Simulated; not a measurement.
# Single-point calculation of AlRu

- system: AlRu (P4/mmm, 2 atoms in the cell)
- method: DFT r2SCAN, scalar-relativistic, plane waves, PAW, no spin polarisation

The structure derives from an entry of the Crystallography Open Database. It belongs to a series of runs on one base structure; here: strain +0.050 along x and y, -0.025 along z, atoms carried along. Figures and captions count atoms from 1; the log counts them from 0 in places.

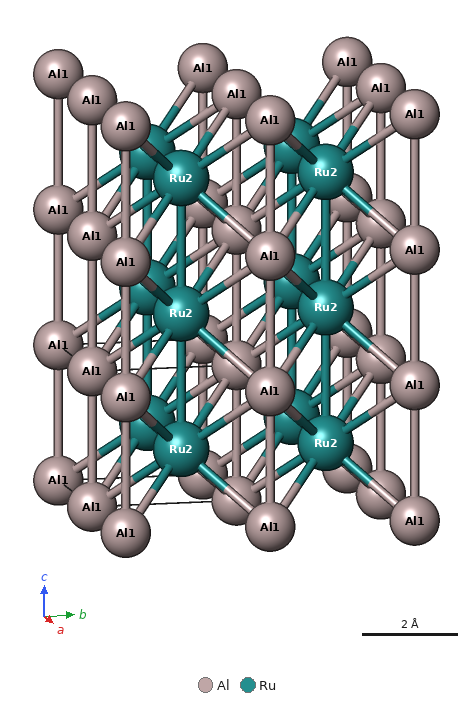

Figure 1. The structure (ball-and-stick view of the cell of the calculation, repeated 2 × 2 × 3, seen slightly off an axis; atoms are numbered from 1 in the order of the input). An atom can appear more than once, as a periodic image.

## Summary

| quantity | value |
| --- | --- |
| outcome | converged |
| space group (tolerance 0.01 Å) | P4/mmm (123) |
| electrons treated | 19 |
| free energy | −6432.3862 eV |
| Fermi energy | 14.661 eV |
| gap on the k-point mesh | none (metallic) |
| pressure | −14.46 GPa |
| largest force (length of the vector) | under 0.001 eV/Å |
| hardware | 1 thread of Intel Xeon (Granite Rapids), 192 GiB of memory available, shared host |
| wall time | 9.8 s |
| peak memory | 0.54 GiB |

## The input
```yaml
crystal:
  lattice:
    - [3.14118, 0.0, 0.0]
    - [0.0, 3.14118, 0.0]
    - [0.0, 0.0, 2.91681]
  atoms:
    - { symbol: Al, position: [0.0, 0.0, 0.0] }
    - { symbol: Ru, position: [0.5, 0.5, 0.5] }
basis:
  ecutwfc: 500
kpoints:
  mp_grid: { grid: [16, 16, 16] }
hamiltonian:
  xc: r2scan
scf:
  occupations: { method: gaussian, width: 0.15 }
output:
  forces: true
  stress: true
  eigenvalues: true
  write_density: true
  write_potential: true
  elf: true
  volumetric_format: npy
```

Run as:
```bash
dft run input.yaml --threads 1 --pin off --max-ram 2560MiB --backend cpu --events-out ev --progress --plain --runs-dir out
```

## Log
```
Engine: dft, x86_64-unknown-linux-gnu
Pseudopotentials: kind: paw
Pseudopotential: Al, paw, valence charge 3, recommended cutoff 500 eV (meta_gga), Al.paw
Pseudopotential: Ru, paw, valence charge 16, recommended cutoff 500 eV (meta_gga), Ru.paw
Functional definition: r2SCAN
  parameter k0 = 0.174
  parameter k1 = 0.065
  parameter a1 = 4.9479
  exchange = r2scan_x(k0 = k0, k1 = k1, a1 = a1)
  correlation = r2scan_c
Crystal: 2 atoms, lattice volume = 28.780 Å³
Basis set: ecut = 500 eV, 719 PW (Γ), exchange–correlation on 96×96×96 points (64 copies of the dense FFT grid, shifted against one another)
Bands: 14, of which v1, the nominal top of the filled ones, is band 10 counted from 1 (9 counted from 0)
Symmetry: 16 space group operations
Space group: P4/mmm (ITA 123), of the structure as read, at distance tolerance 3.1e-5 Å
k-points: 405 of 4096
Non-local potential: Al, projectors of the file, l = 0: 2, l = 1: 2, l = 2: 1
Non-local potential: Ru, projectors of the file, l = 0: 3, l = 1: 2, l = 2: 2, l = 3: 1
PAW form: soft (Blöchl's): semilocal exchange-correlation on the pseudo side does not see the compensation charge
PAW frozen core: Al, regenerated for the run's functional (the file was generated under x = pbe(κ = 0.804, μ = 0.2195149727645171), c = pbe(β = 0.06672455060314922))
PAW frozen core: Ru, regenerated for the run's functional (the file was generated under x = pbe(κ = 0.804, μ = 0.2195149727645171), c = pbe(β = 0.06672455060314922))
PAW one-centre angular grid: Al, 302 points (default); XC on 160 Gauss nodes
PAW one-centre angular grid: Ru, 590 points (default); XC on 160 Gauss nodes
Initial density: superposition of atomic densities (neutral atoms: chi_scale 0, normalization atom), corrected by the library's trained network
Initial wavefunctions: pseudopotential atomic-orbital guess
Functional: x = r2scan, c = r2scan; τ floored in thin density (d = 2e-4 eV/Å³)
SCF iter   1: F=—  HF=-6432.371184 eV  |F-HF|=—  |Δ(HF+E_count)|=         —  Δρ=7.57e-3  dr2=8.08e-3  dr2_τ=1.86e-2  ethr=1.77e-3  ⟨swp⟩=4.9  Hψ=28922  notcnv=0
preconditioner: auto → none  [metal: Δε(μ)=0.006 eV  Ē_g=8.808 eV  σ=0.150 eV  W_gap=0.02  n_scr=6 (ndim 8)  ℏωp=23.0 eV  f_vac=0.000  D(μ)=1.62/eV (n_scr^D=18)  sad-step TF]
SCF iter   2: F=—  HF=-6432.387022 eV  |F-HF|=—  |Δ(HF+E_count)|=   1.58e-2  Δρ=4.30e-3  dr2=3.46e-3  dr2_τ=8.85e-5  ethr=4.25e-5  ⟨swp⟩=2.1  Hψ=12452  notcnv=0
SCF iter   3: F=—  HF=-6432.387659 eV  |F-HF|=—  |Δ(HF+E_count)|=   6.37e-4  Δρ=4.09e-3  dr2=7.02e-3  dr2_τ=4.89e-4  ethr=1.82e-5  ⟨swp⟩=2.0  Hψ=7796  notcnv=0
SCF iter   4: F=—  HF=-6432.386209 eV  |F-HF|=—  |Δ(HF+E_count)|=   1.45e-3  Δρ=5.17e-4  dr2=3.76e-5  dr2_τ=8.63e-6  ethr=1.82e-5  ⟨swp⟩=2.5  Hψ=8358  notcnv=0
SCF iter   5: F=—  HF=-6432.386216 eV  |F-HF|=—  |Δ(HF+E_count)|=   6.27e-6  Δρ=1.70e-4  dr2=7.47e-6  dr2_τ=4.66e-7  ethr=1.98e-7  ⟨swp⟩=2.6  Hψ=9340  notcnv=0
SCF iter   6: F=-6432.386216 eV  HF=-6432.386216 eV  |F-HF|=1.99e-9  |Δ(HF+E_count)|=   1.17e-7  Δρ=2.22e-5  dr2=6.32e-8  dr2_τ=1.16e-8  ethr=5.26e-10  ⟨swp⟩=6.8  Hψ=34268  notcnv=0
SCF 1 converged in 6 iterations: F = -6432.386216 eV  dr2 = 6.32e-8
  greatest PAW one-centre occupation: 0.997 electrons in one spin orbital (limit 2), on the Ru atom at site 1 (counted from 0), in its partial waves of l = 1
SCF converged after 6 iterations
Free energy (F): -6432.386216 eV
Harris-Foulkes:  -6432.386216 eV  (|F-HF|=1.99e-9)
Internal energy: -6432.368090 eV  (E = F + TS)
E sigma→0 (E₀):  -6432.377153 eV
Entropy (-TS):   -0.018126 eV (-9.063 meV/atom)
Fermi energy:    14.660596 eV
--- Per-component energies (eV) ---
  E_band       = -159.516201
  E_kinetic    = 539.428110
  E_local      = -1870.535914  (includes V_loc(G=0)·N_el)
  E_nonlocal   = 353.496039
  E_hartree    = 664.904656
  E_xc         = -221.258965
  E_vxc        = -299.043921  (∫ρ·V_xc dr)
  E_paw        = -3952.888072  (= ΣΔE_a)
  E_vpaw       = -233.147461  (= ΣTr[D̂ρ^β])
  E_aug_tail   = 0.000085  (compensation charges beyond the density's cutoff)
  E_vtau       = 20.486265  (kinetic-family band-sum trace: ∫τ·v_τ [+ j·A + Jᵃ·Aᵃ] dr)
  E_ewald      = -1945.142965
  E_core_change = -0.371064  (= ΣΔE_core)
  E_smearing   = -0.018126  (= −TS)
  E_closure    = -0.000000  (closes the sum)
  Σ components = -6432.386216   (vs F -6432.386216, Δ=0.00e0)
--- Forces (eV/Å), atoms counted from 1 ---
  atom   1  Al     0.00000000     0.00000000     0.00000000
  atom   2  Ru     0.00000000    -0.00000000    -0.00000000
  max |Σ_I F_I| component: 4.18e-29 eV/Å
--- Stress (GPa, compression-positive) ---
      -18.514428      -0.000000      -0.000000
       -0.000000     -18.514428      -0.000000
       -0.000000      -0.000000      -6.346888
  P = ⅓ Tr σ = -14.4586 GPa (-144.586 kbar)
--- Band table (eV; the first three rows and the last of 405) ---
  k-point 0: bands = ["-59.2749", "-28.4716", "-28.4716", "-28.3778", "4.8720", "11.2980", "11.3108", "14.4419", "14.9483", "14.9483", "20.0042", "20.0042", "22.3974", "25.2809"]
  k-point 1: bands = ["-59.2740", "-28.4706", "-28.4706", "-28.3887", "4.9534", "11.3436", "11.3436", "14.4544", "14.8228", "14.8228", "20.1791", "20.1791", "21.8097", "25.5421"]
  k-point 2: bands = ["-59.2714", "-28.4678", "-28.4678", "-28.4197", "5.1945", "11.4389", "11.4615", "14.4902", "14.5001", "14.5001", "20.6475", "20.6517", "20.6517", "25.1596"]
  k-point 404: bands = ["-59.2338", "-28.6268", "-28.5593", "-28.5593", "10.0836", "10.0836", "10.1790", "16.0144", "16.4565", "17.3698", "18.6418", "18.6418", "19.0832", "22.1915"]
```

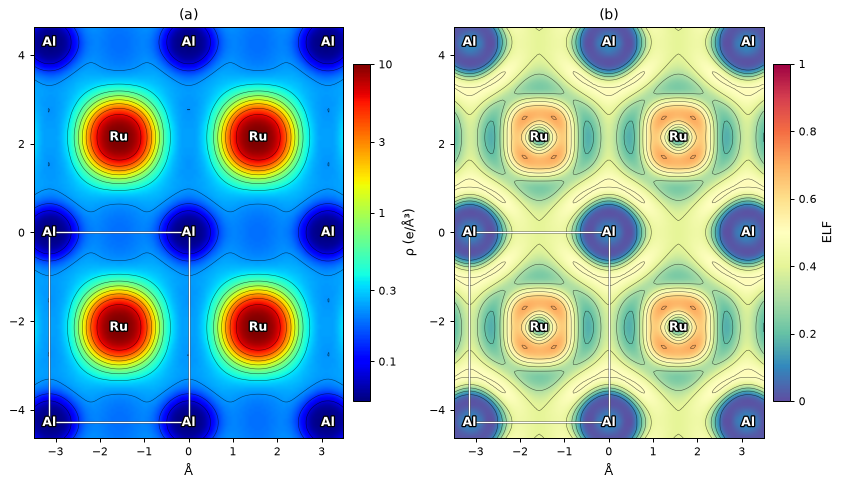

Figure 2. (a) valence charge density (pseudo); (b) ELF on the (011) plane of the conventional cell. The section cuts through Al and Ru sites. Al–Ru (2.66 Å): ρ at the midpoint is about 0.32 e/Å³; the ELF is about 0.40 at the midpoint (no localised pair between them). Away from the nuclei the density in this plane falls to 0.18 e/Å³ at its lowest. The strong features right at Ru lie inside the PAW spheres (semicore, d or f shells) and say nothing about bonding. In a PAW calculation such maps are meaningful between the atoms, not at the nuclei.

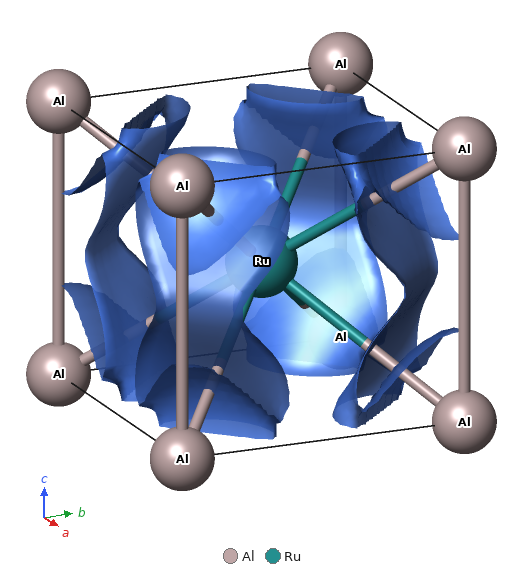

Figure 3. Isosurface of the ELF at 0.45 (blue), seen at an oblique angle. Core shells and regions of very low density are left out. Sticks mark near contacts. The outline is the cell set on symmetry axes. Profiles from the grid: Al–Ru (2.66 Å): the ELF is about 0.40 at the midpoint; no localised pair between them. Al–Al (2.92 Å): the ELF is about 0.50 at the midpoint; no shared electron pair.

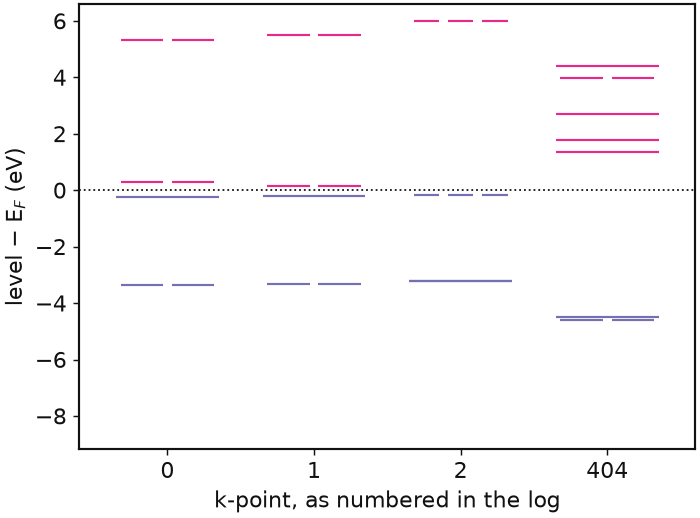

Figure 4. Kohn–Sham levels near the Fermi level (dotted) at the few k-points that the log prints; levels within 0.02 eV of each other stand side by side. The system is metallic on the full mesh.
